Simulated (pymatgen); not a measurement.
# VO₂ seen with X-rays and with neutrons

VO₂, monoclinic, space group P2₁/c (No. 14), with a = 5.356 Å, b = 4.525 Å, c = 5.382 Å and β = 115.2°. The two patterns below are simulations from the same structure, for X-rays of 0.6887 Å and neutrons of 1.5402 Å (without magnetic scattering). The axis Q = 4π sin θ/λ doesn’t depend on the wavelength, so lines of the same planes stand at the same place.

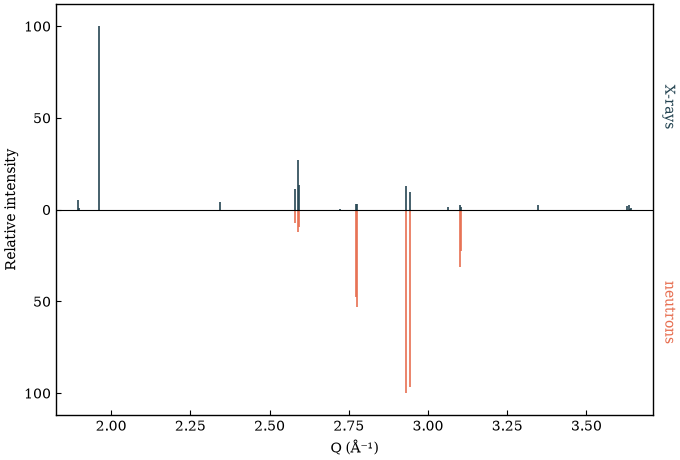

In the range that both cover, (111̄) (d = 3.203 Å) is the strongest line with X-rays and (012) (d = 2.144 Å) with neutrons. (210) goes from 10 % with X-rays to 97 % with neutrons. (111̄) goes from 100 % with X-rays to 0 % with neutrons. X-rays scatter from electrons, so V with 23 of them outweighs O with 8, and the atoms' scattering falls off towards high Q. Neutrons scatter from nuclei, without such a fall-off, and with scattering lengths that have nothing to do with the number of electrons: −0.4 fm for V and 5.8 fm for O. The negative sign of V means a phase opposite to that of the other nuclei. The X-ray pattern was computed with the atoms at rest, the neutron pattern with B factors of 0.6 to 1.0 Å². Both patterns are scaled to their strongest line in the range shown; lines under about 0.5 % are missing.

What the underlying runs cost (pymatgen, VO2), all on 1 thread of Arm Neoverse V2, shared host:

| run | wall time |
| --- | --- |
| X-ray powder pattern | 1.5 s |
| neutron powder pattern | 1.3 s |
